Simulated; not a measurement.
**Geometry relaxation of ZrBr3 (part 1 of 2)**

- system: ZrBr3 (4 atoms in the cell)
- method: DFT PBE, scalar-relativistic, plane waves, PAW, spin-polarised

The structure was made by a generator, so it may or may not be a known phase. Figures and captions count atoms from 1; the log counts them from 0 in places.

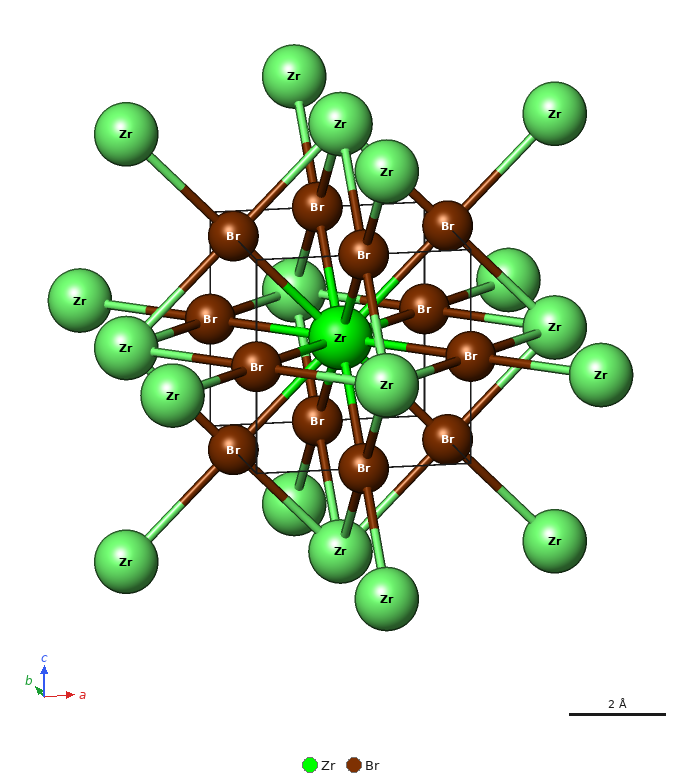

Figure 1. The structure as given in the input (ball-and-stick view of the cell of the calculation, seen slightly off an axis; neighbours outside the cell are drawn fainter).

**Summary**

- outcome: converged
- space group (tolerance 0.01 Å): Pm-3m (221)
- electrons treated: 33
- free energy: −12534.1160 eV
- Fermi energy: 8.285 eV
- gap on the k-point mesh: none (metallic)
- net moment of the cell: 0.99 μB
- integrated absolute moment: 1.35 μB
- pressure: −0.01 GPa
- final volume: 97.68 Å³
- largest force (length of the vector) at the end: under 0.001 eV/Å
- final cell: a = 4.605 Å, b = 4.605 Å, c = 4.605 Å, α = 90.00°, β = 90.00°, γ = 90.00°
- hardware: 1 thread of Intel Xeon @ 2.50GHz (Skylake/Cascade Lake), 189 GiB of memory available, shared host
- wall time: 2.6 min
- peak memory: 0.54 GiB

**Input file**
```yaml
crystal:
  lattice:
    - [4.5822740877, 0.0, 0.0]
    - [0.0, 4.5822740877, 0.0]
    - [0.0, 0.0, 4.5822740877]
  atoms:
    - { symbol: Zr, position: [0.5, 0.5, 0.5], spin: 0.96 }
    - { symbol: Br, position: [0.0, 0.0, 0.5] }
    - { symbol: Br, position: [0.5, 0.0, 0.0] }
    - { symbol: Br, position: [0.0, 0.5, 0.0] }
basis:
  ecutwfc: 420
kpoints:
  mp_grid: { grid: [10, 10, 10] }
hamiltonian:
  xc: pbe
scf:
  occupations: { method: gaussian, width: 0.1 }
output:
  forces: true
  stress: true
  eigenvalues: true
  populations: true
  write_density: true
  write_potential: true
  elf: true
  volumetric_format: npy
magnetization:
  spin_polarized: true
relax:
  adjacent_minimum: "off"
  f_tol: 0.01
  max_steps: 80
  cell: { stress_tol: 0.05 }
```

Launched with:
```bash
dft run input.yaml --threads 1 --pin off --max-ram 2560MiB --backend cpu --events-out ev --progress --plain --runs-dir out
```

**What the program printed**
```
Engine: dft, x86_64-unknown-linux-gnu
Pseudopotentials: kind: paw
Pseudopotential: Zr, paw, valence charge 12, recommended cutoff 420 eV (normal), Zr.paw
Pseudopotential: Br, paw, valence charge 7, recommended cutoff 420 eV (normal), Br.paw
Functional definition: PBE
  parameter kappa = 0.804
  parameter beta = 0.06672455060314922
  exchange = pbe_x(kappa = kappa, mu = beta*pi^2/3)
  correlation = pbe_c(beta = beta)
Crystal: 4 atoms, lattice volume = 96.215 Å³
Basis set: ecut = 420 eV, 1863 PW (Γ), exchange–correlation on 64×64×64 points (8 copies of the dense FFT grid, shifted against one another)
Bands: 21, of which v1, the nominal top of the filled ones, is band 17 counted from 1 (16 counted from 0)
Symmetry: 48 space group operations
Space group: Pm-3m (ITA 221), of the structure as read, at distance tolerance 4.6e-5 Å
Magnetic group: BNS 221.92 (UNI 1594), of the structure as read, at distance tolerance 4.6e-5 Å
k-points: 56 of 1000
Non-local potential: Zr, projectors of the file, l = 0: 3, l = 1: 2, l = 2: 2, l = 3: 2
Non-local potential: Br, projectors of the file, l = 0: 2, l = 1: 2, l = 2: 2
PAW form: soft (Blöchl's): semilocal exchange-correlation on the pseudo side does not see the compensation charge
PAW one-centre angular grid: Zr, 590 points (default); XC on 64 Gauss nodes
PAW one-centre angular grid: Br, 110 points (default); XC on 64 Gauss nodes
Initial density: superposition of atomic densities (chi_scale 0.1, normalization cell, long waves kept (reshape's long-wave potential 0.00 eV rms))
Starting moments: Σ|m| = 0.96 μB on 1 of 4 sites
Initial wavefunctions: pseudopotential atomic-orbital guess
Functional: x = pbe(κ = 0.804, μ = 0.2195149727645171), c = pbe(β = 0.06672455060314922)
SCF iter   1: F=—  HF=-12534.682985 eV  |F-HF|=—  |Δ(HF+E_count)|=         —  Δρ=3.07e-2 (↑3.07e-2 ↓2.27e-2)  dr2=7.03e0  dr2_m=1.89e-2  M=1.059 μB ∫|m|=1.214 μB  β_m=0.30  ethr=3.10e-3  ⟨swp⟩=6.3  Hψ=25885  notcnv=0
Mixer restart at iter 1: flushing history
automatic band count: the SCF goes on with 25 bands, as 21 were too few: the levels above may hold too much charge
preconditioner: auto → Kerker (q_TF=auto, 2.283 Å⁻¹)  [metal: Δε(μ)=0.012 eV  Ē_g=8.640 eV  σ=0.100 eV  W_gap=0.07  n_scr=18 (ndim 8)  ℏωp=18.9 eV  f_vac=0.000  D(μ)=7.19/eV (n_scr^D=80)]
spin=Collinear: Kerker preconditioning applied to the charge; magnetization (m = ρ↑ − ρ↓) channel mixes plain (no charge-response kernel on spin).
SCF iter   2: F=—  HF=-12534.345024 eV  |F-HF|=—  |Δ(HF+E_count)|=   3.38e-1  Δρ=1.75e-2 (↑1.75e-2 ↓1.17e-2)  dr2=1.97e0  dr2_m=1.01e-2  M=1.052 μB ∫|m|=1.270 μB  β_m=0.46  ethr=3.10e-3  ⟨swp⟩=2.1  Hψ=4515  notcnv=0  defer=260
SCF iter   3: F=—  HF=-12534.003743 eV  |F-HF|=—  |Δ(HF+E_count)|=   3.41e-1  Δρ=3.58e-3 (↑3.53e-3 ↓3.58e-3)  dr2=2.71e-2  dr2_m=1.48e-3  M=0.988 μB ∫|m|=1.306 μB  β_m=0.73  ethr=3.10e-3  ⟨swp⟩=2.2  Hψ=4127  notcnv=0  defer=263
SCF iter   4: F=—  HF=-12534.110840 eV  |F-HF|=—  |Δ(HF+E_count)|=         —  Δρ=1.61e-3 (↑1.59e-3 ↓1.61e-3)  dr2=2.45e-2  dr2_m=3.96e-5  M=0.985 μB ∫|m|=1.296 μB  β_m=0.73  ethr=8.23e-5  ⟨swp⟩=2.3  Hψ=5037  notcnv=0  defer=259
Mixer restart at iter 4: flushing history
SCF iter   5: F=—  HF=-12534.112453 eV  |F-HF|=—  |Δ(HF+E_count)|=   1.61e-3  Δρ=7.52e-4 (↑5.67e-4 ↓7.52e-4)  dr2=3.44e-3  dr2_m=4.28e-5  M=0.987 μB ∫|m|=1.309 μB  β_m=0.87  ethr=7.41e-5  ⟨swp⟩=1.5  Hψ=3021  notcnv=0  defer=263
SCF iter   6: F=—  HF=-12534.112181 eV  |F-HF|=—  |Δ(HF+E_count)|=   2.73e-4  Δρ=3.96e-4 (↑3.96e-4 ↓1.65e-4)  dr2=3.11e-4  dr2_m=2.94e-5  M=0.989 μB ∫|m|=1.327 μB  β_m=0.93  ethr=1.04e-5  ⟨swp⟩=2.4  Hψ=4224  notcnv=0  defer=266
SCF iter   7: F=—  HF=-12534.112421 eV  |F-HF|=—  |Δ(HF+E_count)|=   2.40e-4  Δρ=9.19e-5 (↑9.19e-5 ↓6.16e-5)  dr2=1.42e-5  dr2_m=2.30e-6  M=0.990 μB ∫|m|=1.330 μB  β_m=0.97  ethr=9.42e-7  ⟨swp⟩=2.5  Hψ=4921  notcnv=0  defer=266
SCF iter   8: F=—  HF=-12534.112439 eV  |F-HF|=—  |Δ(HF+E_count)|=   1.83e-5  Δρ=3.92e-5 (↑3.92e-5 ↓1.68e-5)  dr2=3.29e-6  dr2_m=3.26e-7  M=0.990 μB ∫|m|=1.332 μB  β_m=0.98  ethr=4.31e-8  ⟨swp⟩=2.0  Hψ=4506  notcnv=0  defer=266
SCF iter   9: F=—  HF=-12534.112442 eV  |F-HF|=—  |Δ(HF+E_count)|=   2.30e-6  Δρ=5.54e-6 (↑5.54e-6 ↓4.14e-6)  dr2=1.65e-7  dr2_m=3.52e-9  M=0.990 μB ∫|m|=1.333 μB  β_m=0.99  ethr=9.97e-9  ⟨swp⟩=2.4  Hψ=4803  notcnv=0  defer=266
SCF iter  10: F=-12534.112442 eV  HF=-12534.112442 eV  |F-HF|=1.54e-8  |Δ(HF+E_count)|=   4.29e-8  Δρ=1.63e-6 (↑1.59e-6 ↓1.63e-6)  dr2=2.70e-8  dr2_m=2.60e-10  M=0.990 μB ∫|m|=1.332 μB  ethr=3.03e-10  ⟨swp⟩=13.1  Hψ=21228  notcnv=0
SCF 1 converged in 10 iterations: F = -12534.112442 eV  dr2 = 2.70e-8
  greatest PAW one-centre occupation: 0.996 electrons in one spin orbital (limit 2), on the Zr atom at site 0 (counted from 0), in its partial waves of l = 0
relax step   1: F+E_penalty+E_count = -12534.11244173 eV  Δ(F+E_penalty+E_count) = +0.000e0 eV  max|allowed force component| = 3.124e-29 eV/Å  Δτ_max = 0.0000 Å  P = +0.804 GPa  Ω = 96.215 Å³  (10 SCF iters, dr2 threshold 1.00e-7 eV, accepted)
Crystal: 4 atoms, lattice volume = 98.134 Å³
Basis set: ecut = 420 eV, 1935 PW (Γ), exchange–correlation on 64×64×64 points (8 copies of the dense FFT grid, shifted against one another)
Bands: 25, of which v1, the nominal top of the filled ones, is band 17 counted from 1 (16 counted from 0)
Initial density: handed on by an earlier stage of this run
Starting moments: Σ|m| = 0.96 μB on 1 of 4 sites; this step starts from the density that it was given
Initial wavefunctions: those handed on with the density
iter 1 solved again at ethr=4.88e-6 eV; its pass at ethr=3.10e-3 eV (dr2=1.61e-3 eV) is discarded
SCF iter   1: F=—  HF=-12534.115524 eV  |F-HF|=—  |Δ(HF+E_count)|=         —  Δρ=5.60e-4 (↑3.60e-4 ↓5.60e-4)  dr2=1.57e-3  dr2_m=9.21e-5  M=0.994 μB ∫|m|=1.352 μB  β_m=0.65  ethr=4.88e-6  ⟨swp⟩=2.0  Hψ=15154  notcnv=0
preconditioner: auto → Kerker (q_TF=auto, 2.151 Å⁻¹)  [metal: Δε(μ)=0.008 eV  Ē_g=9.087 eV  σ=0.100 eV  W_gap=0.05  n_scr=18 (ndim 8)  ℏωp=18.7 eV  f_vac=0.000  D(μ)=3.95/eV (n_scr^D=26)]
spin=Collinear: Kerker preconditioning applied to the charge; magnetization (m = ρ↑ − ρ↓) channel mixes plain (no charge-response kernel on spin).
SCF iter   2: F=—  HF=-12534.115690 eV  |F-HF|=—  |Δ(HF+E_count)|=   1.67e-4  Δρ=3.12e-4 (↑2.46e-4 ↓3.12e-4)  dr2=8.94e-4  dr2_m=1.51e-5  M=0.994 μB ∫|m|=1.350 μB  β_m=0.51  ethr=4.76e-6  ⟨swp⟩=1.4  Hψ=2887  notcnv=0
SCF iter   3: F=—  HF=-12534.115299 eV  |F-HF|=—  |Δ(HF+E_count)|=   3.91e-4  Δρ=1.06e-4 (↑8.00e-5 ↓1.06e-4)  dr2=5.17e-5  dr2_m=1.24e-6  M=0.994 μB ∫|m|=1.350 μB  β_m=0.72  ethr=2.71e-6  ⟨swp⟩=2.6  Hψ=4416  notcnv=0
SCF iter   4: F=—  HF=-12534.115434 eV  |F-HF|=—  |Δ(HF+E_count)|=   1.34e-4  Δρ=7.94e-5 (↑7.94e-5 ↓3.88e-5)  dr2=2.28e-5  dr2_m=6.92e-7  M=0.994 μB ∫|m|=1.353 μB  β_m=0.86  ethr=1.57e-7  ⟨swp⟩=2.2  Hψ=4631  notcnv=0
SCF iter   5: F=—  HF=-12534.115475 eV  |F-HF|=—  |Δ(HF+E_count)|=   4.14e-5  Δρ=3.47e-5 (↑3.47e-5 ↓1.76e-5)  dr2=4.32e-6  dr2_m=1.44e-7  M=0.995 μB ∫|m|=1.354 μB  β_m=0.93  ethr=6.91e-8  ⟨swp⟩=2.5  Hψ=4694  notcnv=0
SCF iter   6: F=—  HF=-12534.115480 eV  |F-HF|=—  |Δ(HF+E_count)|=   4.79e-6  Δρ=7.23e-6 (↑7.23e-6 ↓3.81e-6)  dr2=2.77e-7  dr2_m=6.75e-9  M=0.995 μB ∫|m|=1.355 μB  β_m=0.97  ethr=1.31e-8  ⟨swp⟩=2.0  Hψ=4607  notcnv=0
SCF iter   7: F=-12534.115480 eV  HF=-12534.115480 eV  |F-HF|=6.70e-8  |Δ(HF+E_count)|=   4.82e-8  Δρ=3.58e-6 (↑3.58e-6 ↓1.78e-6)  dr2=8.97e-8  dr2_m=1.00e-9  M=0.995 μB ∫|m|=1.355 μB  ethr=8.39e-10  ⟨swp⟩=7.3  Hψ=17447  notcnv=0
SCF 2 converged in 7 iterations: F = -12534.115480 eV  dr2 = 8.97e-8
relax step   2: F+E_penalty+E_count = -12534.11547971 eV  Δ(F+E_penalty+E_count) = -3.038e-3 eV  max|allowed force component| = 1.356e-29 eV/Å  Δτ_max = 0.0000 Å  P = -0.243 GPa  Ω = 98.134 Å³  energy of the carried Pulay correction = -2.023e-4 eV  (7 SCF iters, dr2 threshold 4.00e-7 eV, accepted)
Crystal: 4 atoms, lattice volume = 97.682 Å³
iter 1 solved again at ethr=2.71e-7 eV; its pass at ethr=3.10e-3 eV (dr2=8.93e-5 eV) is discarded
SCF iter   1: F=—  HF=-12534.115886 eV  |F-HF|=—  |Δ(HF+E_count)|=         —  Δρ=1.31e-4 (↑8.56e-5 ↓1.31e-4)  dr2=8.80e-5  dr2_m=4.83e-6  M=0.994 μB ∫|m|=1.350 μB  β_m=0.65  ethr=2.71e-7  ⟨swp⟩=2.0  Hψ=14296  notcnv=0
preconditioner: auto → Kerker (q_TF=auto, 2.153 Å⁻¹)  [metal: Δε(μ)=0.003 eV  Ē_g=9.100 eV  σ=0.100 eV  W_gap=0.02  n_scr=18 (ndim 8)  ℏωp=18.8 eV  f_vac=0.000  D(μ)=3.95/eV (n_scr^D=26)]
spin=Collinear: Kerker preconditioning applied to the charge; magnetization (m = ρ↑ − ρ↓) channel mixes plain (no charge-response kernel on spin).
SCF iter   2: F=—  HF=-12534.115893 eV  |F-HF|=—  |Δ(HF+E_count)|=   7.16e-6  Δρ=7.22e-5 (↑5.82e-5 ↓7.22e-5)  dr2=4.83e-5  dr2_m=7.95e-7  M=0.994 μB ∫|m|=1.351 μB  β_m=0.53  ethr=2.67e-7  ⟨swp⟩=1.4  Hψ=2885  notcnv=0
SCF iter   3: F=—  HF=-12534.115870 eV  |F-HF|=—  |Δ(HF+E_count)|=   2.30e-5  Δρ=2.51e-5 (↑1.78e-5 ↓2.51e-5)  dr2=2.41e-6  dr2_m=5.76e-8  M=0.994 μB ∫|m|=1.351 μB  β_m=0.74  ethr=1.46e-7  ⟨swp⟩=2.5  Hψ=4425  notcnv=0
SCF iter   4: F=—  HF=-12534.115879 eV  |F-HF|=—  |Δ(HF+E_count)|=   9.26e-6  Δρ=1.93e-5 (↑1.93e-5 ↓8.53e-6)  dr2=1.25e-6  dr2_m=4.66e-8  M=0.994 μB ∫|m|=1.350 μB  β_m=0.87  ethr=7.30e-9  ⟨swp⟩=2.5  Hψ=4630  notcnv=0
SCF iter   5: F=—  HF=-12534.115881 eV  |F-HF|=—  |Δ(HF+E_count)|=   1.97e-6  Δρ=8.56e-6 (↑8.56e-6 ↓3.87e-6)  dr2=2.16e-7  dr2_m=1.04e-8  M=0.994 μB ∫|m|=1.350 μB  β_m=0.93  ethr=3.80e-9  ⟨swp⟩=2.6  Hψ=4639  notcnv=0
SCF iter   6: F=—  HF=-12534.115882 eV  |F-HF|=—  |Δ(HF+E_count)|=   3.35e-7  Δρ=1.54e-6 (↑1.54e-6 ↓7.96e-7)  dr2=6.78e-9  dr2_m=3.92e-10  M=0.994 μB ∫|m|=1.350 μB  β_m=0.97  ethr=6.53e-10  ⟨swp⟩=2.0  Hψ=4605  notcnv=0
SCF iter   7: F=-12534.115882 eV  HF=-12534.115882 eV  |F-HF|=1.33e-10  |Δ(HF+E_count)|=   4.37e-9  Δρ=3.88e-7 (↑3.88e-7 ↓2.08e-7)  dr2=6.67e-10  dr2_m=2.07e-11  M=0.994 μB ∫|m|=1.350 μB  ethr=2.05e-11  ⟨swp⟩=6.3  Hψ=16303  notcnv=0
the search or the solves at the SCF's close seem to have found levels that the self-consistency loop had missed (the run counts 1). By its estimate they hold under 1e-12 electrons; where the run keeps them, the occupations were computed again with them
SCF 3 converged in 7 iterations: F = -12534.115882 eV  dr2 = 6.67e-10
relax step   3: F+E_penalty+E_count = -12534.11588170 eV  Δ(F+E_penalty+E_count) = -4.020e-4 eV  max|allowed force component| = 1.639e-29 eV/Å  Δτ_max = 0.0000 Å  P = -0.007 GPa  Ω = 97.682 Å³  energy of the carried Pulay correction = -1.550e-4 eV  (7 SCF iters, dr2 threshold 1.48e-7 eV, accepted)
Initial wavefunctions: pseudopotential atomic-orbital guess (no wavefunctions were taken with the density)
iter 1 solved again at ethr=8.80e-8 eV; its pass at ethr=3.10e-3 eV (dr2=2.90e-5 eV) is discarded
SCF iter   1: F=—  HF=-12534.116032 eV  |F-HF|=—  |Δ(HF+E_count)|=         —  Δρ=7.15e-6 (↑5.65e-6 ↓7.15e-6)  dr2=1.84e-8  dr2_m=2.34e-9  M=0.994 μB ∫|m|=1.350 μB  β_m=0.65  ethr=8.80e-8  ⟨swp⟩=4.2  Hψ=23681  notcnv=0
preconditioner: auto → Kerker (q_TF=auto, 2.153 Å⁻¹)  [metal: Δε(μ)=0.004 eV  Ē_g=9.102 eV  σ=0.100 eV  W_gap=0.03  n_scr=18 (ndim 8)  ℏωp=18.8 eV  f_vac=0.000  D(μ)=3.95/eV (n_scr^D=26)]
spin=Collinear: Kerker preconditioning applied to the charge; magnetization (m = ρ↑ − ρ↓) channel mixes plain (no charge-response kernel on spin).
SCF iter   2: F=—  HF=-12534.116034 eV  |F-HF|=—  |Δ(HF+E_count)|=   1.30e-6  Δρ=2.81e-6 (↑2.21e-6 ↓2.81e-6)  dr2=2.90e-9  dr2_m=3.58e-10  M=0.994 μB ∫|m|=1.350 μB  β_m=0.65  ethr=5.57e-11  ⟨swp⟩=3.0  Hψ=5227  notcnv=0
SCF iter   3: F=—  HF=-12534.116034 eV  |F-HF|=—  |Δ(HF+E_count)|=   4.51e-8  Δρ=2.30e-7 (↑1.71e-7 ↓2.30e-7)  dr2=8.40e-11  dr2_m=1.02e-11  M=0.994 μB ∫|m|=1.350 μB  β_m=0.80  ethr=8.79e-12  ⟨swp⟩=2.0  Hψ=4674  notcnv=0
SCF iter   4: F=—  HF=-12534.116034 eV  |F-HF|=—  |Δ(HF+E_count)|=  8.19e-11  Δρ=5.93e-8 (↑3.79e-8 ↓5.93e-8)  dr2=1.42e-11  dr2_m=6.73e-13  M=0.994 μB ∫|m|=1.350 μB  β_m=0.90  ethr=1.00e-12  ⟨swp⟩=1.9  Hψ=3281  notcnv=0
SCF iter   5: F=—  HF=-12534.116034 eV  |F-HF|=—  |Δ(HF+E_count)|=  9.09e-12  Δρ=1.49e-8 (↑1.49e-8 ↓1.33e-8)  dr2=1.31e-12  dr2_m=7.16e-15  M=0.994 μB ∫|m|=1.350 μB  β_m=0.95  ethr=1.00e-12  ⟨swp⟩=1.0  Hψ=2800  notcnv=0
SCF iter   6: F=-12534.116034 eV  HF=-12534.116034 eV  |F-HF|=1.82e-12  |Δ(HF+E_count)|=  1.82e-12  Δρ=1.89e-8 (↑1.89e-8 ↓1.26e-8)  dr2=2.73e-12  dr2_m=1.48e-14  M=0.994 μB ∫|m|=1.350 μB  ethr=1.00e-12  ⟨swp⟩=4.9  Hψ=11326  notcnv=0
SCF 4 converged in 6 iterations: F = -12534.116034 eV  dr2 = 2.73e-12
relax step   4: F+E_penalty+E_count = -12534.11603372 eV  Δ(F+E_penalty+E_count) = -1.520e-4 eV  max|allowed force component| = 3.139e-30 eV/Å  Δτ_max = 0.0000 Å  P = -0.007 GPa  Ω = 97.682 Å³  stress off target by 7.33e-3 GPa  SCF on the basis re-selected at this cell (its energy is not comparable with the rows above)  (6 SCF iters)
```
